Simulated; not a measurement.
# SrCu$_{2}$Sb$_{2}$: single-point calculation

- system: SrCu$_{2}$Sb$_{2}$ (10 atoms in the cell)
- method: DFT r2SCAN, scalar-relativistic, plane waves, PAW, no spin polarisation

The structure derives from a Materials Project entry.

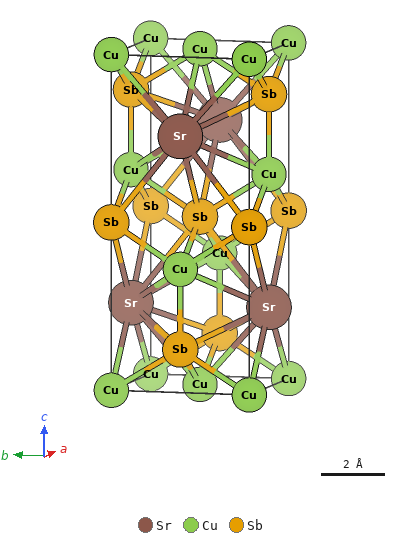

Figure 1. The structure (ball-and-stick view of the cell of the calculation, seen at an oblique angle). An atom can appear more than once, as a periodic image.

Results in brief

```csv
quantity,value
outcome,converged
space group (tolerance 0.01 Å),P4/nmm (129)
electrons treated,156
free energy,−59636.7535 eV
Fermi energy,11.820 eV
gap on the k-point mesh,none (metallic)
pressure,−0.12 GPa
largest force (length of the vector),0.050 eV/Å
hardware,"2 threads of AMD EPYC (Zen 3), 189 GiB of memory available, shared host"
wall time,37 s (CPU time 70 s)
peak memory,1.1 GiB
```

Input file
```yaml
crystal:
  lattice:
    - [4.56626323, 0.0, 0.0]
    - [0.0, 4.56626323, 0.0]
    - [0.0, 0.0, 10.75939482]
  atoms:
    - { symbol: Sr, position: [0.5, 0.0, 0.23660942] }
    - { symbol: Sr, position: [0.0, 0.5, 0.76339058] }
    - { symbol: Cu, position: [0.5, 0.0, 0.63291326] }
    - { symbol: Cu, position: [0.0, 0.0, 0.0] }
    - { symbol: Cu, position: [0.0, 0.5, 0.36708674] }
    - { symbol: Cu, position: [0.5, 0.5, 0.0] }
    - { symbol: Sb, position: [0.0, 0.5, 0.1285345] }
    - { symbol: Sb, position: [0.5, 0.5, 0.5] }
    - { symbol: Sb, position: [0.0, 0.0, 0.5] }
    - { symbol: Sb, position: [0.5, 0.0, 0.8714655] }
basis:
  ecutwfc: 500
kpoints:
  mp_grid: { grid: [4, 4, 2] }
hamiltonian:
  xc: r2scan
scf:
  occupations: { method: gaussian, width: 0.1 }
output:
  forces: true
  stress: true
  eigenvalues: true
```

Launched with:
```bash
dft run input.yaml --threads 2 --pin off --max-ram 5120MiB --backend cpu --events-out ev --progress --plain --runs-dir out
```

The program's output
```
Engine: dft, x86_64-unknown-linux-gnu
Pseudopotentials: kind: paw
Pseudopotential: Sr, paw, valence charge 10, recommended cutoff 500 eV (meta_gga), Sr.paw
Pseudopotential: Cu, paw, valence charge 19, recommended cutoff 500 eV (meta_gga), Cu.paw
Pseudopotential: Sb, paw, valence charge 15, recommended cutoff 500 eV (meta_gga), Sb.paw
Functional definition: r2SCAN
  parameter k0 = 0.174
  parameter k1 = 0.065
  parameter a1 = 4.9479
  exchange = r2scan_x(k0 = k0, k1 = k1, a1 = a1)
  correlation = r2scan_c
Crystal: 10 atoms, lattice volume = 224.342 Å³
Basis set: ecut = 500 eV, 5691 PW (Γ), exchange–correlation on 144×144×320 points (64 copies of the dense FFT grid, shifted against one another)
Bands: 94, of which v1, the nominal top of the filled ones, is band 78 counted from 1 (77 counted from 0)
Symmetry: 16 space group operations
Space group: P4/nmm (ITA 129), of the structure as read, at distance tolerance 6.1e-5 Å
k-points: 12 of 32
Non-local potential: Sr, projectors of the file, l = 0: 3, l = 1: 2, l = 2: 2
Non-local potential: Cu, projectors of the file, l = 0: 3, l = 1: 2, l = 2: 3, l = 3: 1
Non-local potential: Sb, projectors of the file, l = 0: 2, l = 1: 2, l = 2: 2, l = 3: 2
PAW form: soft (Blöchl's): semilocal exchange-correlation on the pseudo side does not see the compensation charge
PAW frozen core: Sr, regenerated for the run's functional (the file was generated under x = pbe(κ = 0.804, μ = 0.2195149727645171), c = pbe(β = 0.06672455060314922))
PAW frozen core: Cu, regenerated for the run's functional (the file was generated under x = pbe(κ = 0.804, μ = 0.2195149727645171), c = pbe(β = 0.06672455060314922))
PAW frozen core: Sb, regenerated for the run's functional (the file was generated under x = pbe(κ = 0.804, μ = 0.2195149727645171), c = pbe(β = 0.06672455060314922))
PAW one-centre angular grid: Sr, 302 points (default); XC on 160 Gauss nodes
PAW one-centre angular grid: Cu, 590 points (default); XC on 160 Gauss nodes
PAW one-centre angular grid: Sb, 590 points (default); XC on 160 Gauss nodes
Initial density: superposition of atomic densities (neutral atoms: chi_scale 0, normalization atom), corrected by the library's trained network
Initial wavefunctions: pseudopotential atomic-orbital guess
Functional: x = r2scan, c = r2scan; τ floored in thin density (d = 2e-4 eV/Å³)
SCF iter   1: F=—  HF=-59636.769958 eV  |F-HF|=—  |Δ(HF+E_count)|=         —  Δρ=2.54e-2  dr2=1.17e0  dr2_τ=1.54e-2  ethr=1.77e-3  ⟨swp⟩=8.8  Hψ=5098  notcnv=0  defer=18
preconditioner: auto → Resta (q_TF=auto, 2.568 Å⁻¹)  ε∞=6.0  [insulator: Δε(μ)=0.202 eV  Ē_g=9.944 eV  σ=0.100 eV  W_gap=0.56  n_scr=56 (ndim 8)  ℏωp=22.2 eV  f_vac=0.001  D(μ)=1.91/eV (n_scr^D=4)  ε∞_Penn≈6.0]
SCF iter   2: F=—  HF=-59636.926138 eV  |F-HF|=—  |Δ(HF+E_count)|=   1.56e-1  Δρ=2.16e-2  dr2=6.67e-1  dr2_τ=6.96e-3  ethr=7.51e-4  ⟨swp⟩=2.4  Hψ=2147  notcnv=0  defer=114
SCF iter   3: F=—  HF=-59636.761844 eV  |F-HF|=—  |Δ(HF+E_count)|=   1.64e-1  Δρ=5.26e-3  dr2=5.73e-2  dr2_τ=4.99e-4  ethr=4.27e-4  ⟨swp⟩=2.0  Hψ=1562  notcnv=0  defer=66
automatic band count: iteration 3 solves 90 bands in place of 94: the levels show a gap, and the empty bands left out lie too high to hold charge; the band table lists the bands solved (type scf.n_extra_bands for more)
SCF iter   4: F=—  HF=-59636.753543 eV  |F-HF|=—  |Δ(HF+E_count)|=   8.30e-3  Δρ=1.82e-3  dr2=7.03e-3  dr2_τ=1.37e-4  ethr=3.67e-5  ⟨swp⟩=2.0  Hψ=1388  notcnv=0  defer=66
SCF iter   5: F=—  HF=-59636.753774 eV  |F-HF|=—  |Δ(HF+E_count)|=   2.31e-4  Δρ=1.78e-3  dr2=5.42e-3  dr2_τ=4.63e-5  ethr=4.50e-6  ⟨swp⟩=2.0  Hψ=1362  notcnv=0  defer=66
SCF iter   6: F=—  HF=-59636.753315 eV  |F-HF|=—  |Δ(HF+E_count)|=   4.59e-4  Δρ=6.71e-4  dr2=9.10e-4  dr2_τ=1.30e-5  ethr=3.48e-6  ⟨swp⟩=2.0  Hψ=1295  notcnv=0  defer=66
SCF iter   7: F=—  HF=-59636.753393 eV  |F-HF|=—  |Δ(HF+E_count)|=   7.79e-5  Δρ=1.44e-4  dr2=5.86e-5  dr2_τ=9.73e-7  ethr=5.83e-7  ⟨swp⟩=2.0  Hψ=1507  notcnv=0  defer=66
SCF iter   8: F=—  HF=-59636.753482 eV  |F-HF|=—  |Δ(HF+E_count)|=   8.94e-5  Δρ=5.82e-5  dr2=5.59e-6  dr2_τ=6.52e-8  ethr=3.75e-8  ⟨swp⟩=2.0  Hψ=1538  notcnv=0  defer=66
SCF iter   9: F=—  HF=-59636.753483 eV  |F-HF|=—  |Δ(HF+E_count)|=   1.43e-6  Δρ=1.35e-5  dr2=3.98e-7  dr2_τ=5.97e-9  ethr=3.58e-9  ⟨swp⟩=2.0  Hψ=1496  notcnv=0  defer=66
SCF iter  10: F=-59636.753484 eV  HF=-59636.753484 eV  |F-HF|=3.93e-8  |Δ(HF+E_count)|=   8.58e-8  Δρ=6.87e-6  dr2=8.96e-8  dr2_τ=4.40e-10  ethr=6.41e-11  ⟨swp⟩=11.8  Hψ=5410  notcnv=0
SCF 1 converged in 10 iterations: F = -59636.753484 eV  dr2 = 8.96e-8
  greatest PAW one-centre occupation: 1.000 electrons in one spin orbital (limit 2), on the Cu atom at site 5 (counted from 0), in its partial waves of l = 0
```

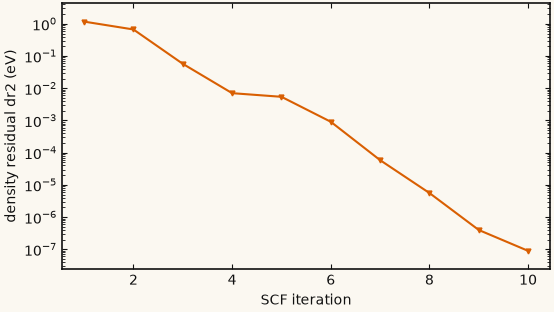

Figure 2. Convergence of the self-consistent field: density residual dr2 against the SCF iteration. The residual falls at every step.

```
SCF converged after 10 iterations
Free energy (F): -59636.753484 eV
Harris-Foulkes:  -59636.753484 eV  (|F-HF|=3.93e-8)
Internal energy: -59636.739261 eV  (E = F + TS)
E sigma→0 (E₀):  -59636.746372 eV
Entropy (-TS):   -0.014222 eV (-1.422 meV/atom)
Fermi energy:    11.820389 eV
--- Per-component energies (eV) ---
  E_band       = -2671.030200
  E_kinetic    = 2520.432507
  E_local      = -29648.692017  (includes V_loc(G=0)·N_el)
  E_nonlocal   = 3458.076677
  E_hartree    = 13149.348687
  E_xc         = -1171.010955
  E_vxc        = -1263.961970  (∫ρ·V_xc dr)
  E_paw        = -30574.756629  (= ΣΔE_a)
  E_vpaw       = -4117.827050  (= ΣTr[D̂ρ^β])
  E_aug_tail   = 0.000583  (compensation charges beyond the density's cutoff)
  E_vtau       = 82.198441  (kinetic-family band-sum trace: ∫τ·v_τ [+ j·A + Jᵃ·Aᵃ] dr)
  E_ewald      = -17370.665757
  E_core_change = 0.527643  (= ΣΔE_core)
  E_smearing   = -0.014222  (= −TS)
  E_closure    = -0.000000  (closes the sum)
  Σ components = -59636.753484   (vs F -59636.753484, Δ=0.00e0)
--- Forces (eV/Å), atoms counted from 1 ---
  atom   1  Sr     0.00000000     0.00000000    -0.04970646
  atom   2  Sr    -0.00000000     0.00000000     0.04970646
  atom   3  Cu    -0.00000000     0.00000000    -0.00248590
  atom   4  Cu     0.00000000     0.00000000     0.00000000
  atom   5  Cu     0.00000000     0.00000000     0.00248590
  atom   6  Cu    -0.00000000     0.00000000    -0.00000000
  atom   7  Sb    -0.00000000     0.00000000     0.02757954
  atom   8  Sb     0.00000000     0.00000000     0.00000000
  atom   9  Sb    -0.00000000     0.00000000    -0.00000000
  atom  10  Sb     0.00000000     0.00000000    -0.02757954
  max |Σ_I F_I| component: 6.94e-18 eV/Å
--- Stress (GPa, compression-positive) ---
       -0.491952      -0.000000      -0.000000
       -0.000000      -0.491952       0.000000
       -0.000000       0.000000       0.627151
  P = ⅓ Tr σ = -0.1189 GPa (-1.189 kbar)
--- Band table (eV; the first three rows and the last of 12) ---
  k-point 0: bands = ["-105.1458", "-105.1458", "-104.6818", "-104.6816", "-60.9777", "-60.9777", "-60.9777", "-60.9777", "-60.9722", "-60.9722", "-60.5455", "-60.5451", "-60.5081", "-60.5081", "-60.5054", "-60.5054", "-25.3158", "-25.3157", "-18.4571", "-18.4170", "-18.3366", "-18.2802", "-18.2802", "-18.2678", "-18.2489", "-18.2436", "-18.2436", "-18.1785", "-17.6086", "-17.6062", "-17.6048", "-17.6031", "-17.6031", "-17.6028", "-17.6006", "-17.5988", "-17.5988", "-17.5973", "-6.8035", "-6.7770", "-6.6987", "-6.6987", "-6.6970", "-6.6970", "-0.8854", "0.7525", "1.8404", "4.0038", "6.0034", "6.6583", "6.6595", "6.6595", "7.5723", "7.7593", "7.9409", "7.9409", "8.3124", "8.3124", "8.3426", "8.3837", "8.4058", "8.4175", "8.4286", "8.4286", "8.8293", "8.8614", "9.0842", "9.1306", "9.1631", "9.2305", "9.2305", "9.3412", "9.7669", "9.7669", "11.9074", "11.9643", "11.9681", "12.0577", "12.0577", "12.4586", "13.8499", "13.9780", "13.9780", "14.0620", "14.0789", "14.4484", "14.4484", "15.6356", "15.8291", "15.8904"]
  k-point 1: bands = ["-105.1458", "-105.1458", "-104.6818", "-104.6816", "-60.9777", "-60.9777", "-60.9777", "-60.9777", "-60.9722", "-60.9722", "-60.5455", "-60.5451", "-60.5081", "-60.5081", "-60.5054", "-60.5054", "-25.3158", "-25.3158", "-18.4571", "-18.4170", "-18.3366", "-18.2802", "-18.2802", "-18.2678", "-18.2489", "-18.2436", "-18.2436", "-18.1785", "-17.6086", "-17.6062", "-17.6048", "-17.6031", "-17.6031", "-17.6028", "-17.6006", "-17.5988", "-17.5988", "-17.5973", "-6.7903", "-6.7903", "-6.6979", "-6.6979", "-6.6978", "-6.6978", "-0.8686", "0.6688", "1.9461", "4.0040", "5.6708", "6.6597", "6.6597", "7.0916", "7.4504", "7.7513", "8.0056", "8.0056", "8.1223", "8.1223", "8.3464", "8.3920", "8.3928", "8.4267", "8.5905", "8.5905", "8.6734", "8.8416", "9.0842", "9.1266", "9.2493", "9.2493", "9.3411", "9.6603", "9.6603", "10.0422", "10.5943", "11.6526", "12.3352", "12.3352", "12.5514", "12.8480", "12.9415", "13.5181", "13.5181", "13.6603", "14.5266", "14.5266", "15.1690", "15.8425", "15.8752", "16.0961"]
  k-point 2: bands = ["-105.1458", "-105.1458", "-104.6817", "-104.6816", "-60.9777", "-60.9777", "-60.9777", "-60.9777", "-60.9722", "-60.9722", "-60.5455", "-60.5451", "-60.5078", "-60.5077", "-60.5058", "-60.5058", "-25.3147", "-25.3146", "-18.4302", "-18.4042", "-18.3473", "-18.2963", "-18.2753", "-18.2748", "-18.2495", "-18.2490", "-18.2381", "-18.1883", "-17.6073", "-17.6056", "-17.6041", "-17.6029", "-17.6028", "-17.6027", "-17.6017", "-17.5998", "-17.5982", "-17.5978", "-6.7916", "-6.7731", "-6.7413", "-6.7406", "-6.6929", "-6.6917", "-0.4400", "1.0699", "1.9291", "2.7293", "6.1920", "6.8052", "6.9669", "7.2194", "7.6433", "7.6817", "7.8000", "7.8073", "7.9049", "8.1387", "8.2597", "8.3412", "8.4033", "8.4259", "8.4527", "8.5122", "8.5885", "8.8327", "8.9735", "9.0026", "9.0388", "9.0731", "9.1109", "9.4385", "9.9759", "10.2411", "10.3533", "11.1853", "11.3898", "11.6570", "12.5826", "12.7559", "13.1028", "13.8008", "13.8555", "14.5553", "14.5613", "14.8257", "14.9603", "15.1089", "15.7389", "16.4230"]
  k-point 11: bands = ["-105.1458", "-105.1458", "-104.6817", "-104.6817", "-60.9777", "-60.9777", "-60.9777", "-60.9777", "-60.9722", "-60.9722", "-60.5453", "-60.5453", "-60.5084", "-60.5084", "-60.5052", "-60.5052", "-25.3116", "-25.3116", "-18.3819", "-18.3819", "-18.3725", "-18.3725", "-18.2850", "-18.2850", "-18.2407", "-18.2407", "-18.1950", "-18.1950", "-17.6052", "-17.6052", "-17.6030", "-17.6030", "-17.6028", "-17.6028", "-17.5991", "-17.5991", "-17.5991", "-17.5991", "-6.7608", "-6.7608", "-6.7594", "-6.7594", "-6.7585", "-6.7585", "1.6036", "1.6036", "1.9455", "1.9455", "4.9926", "4.9926", "6.3651", "6.3651", "7.9764", "7.9764", "8.1297", "8.1297", "8.2257", "8.2257", "8.3100", "8.3100", "8.4162", "8.4162", "8.6287", "8.6287", "8.6823", "8.6823", "8.7271", "8.7271", "8.9315", "8.9315", "8.9733", "8.9733", "8.9751", "8.9751", "9.5564", "9.5564", "9.7716", "9.7716", "13.0648", "13.0648", "14.9643", "14.9643", "15.9268", "15.9268", "16.3708", "16.3708", "16.3956", "16.3956", "16.9289", "16.9289"]
```

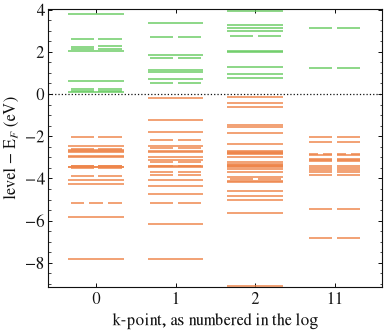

Figure 3. Kohn–Sham levels near the Fermi level (dotted) at the few k-points that the log prints; levels within 0.02 eV of each other stand side by side. The system is metallic on the full mesh.
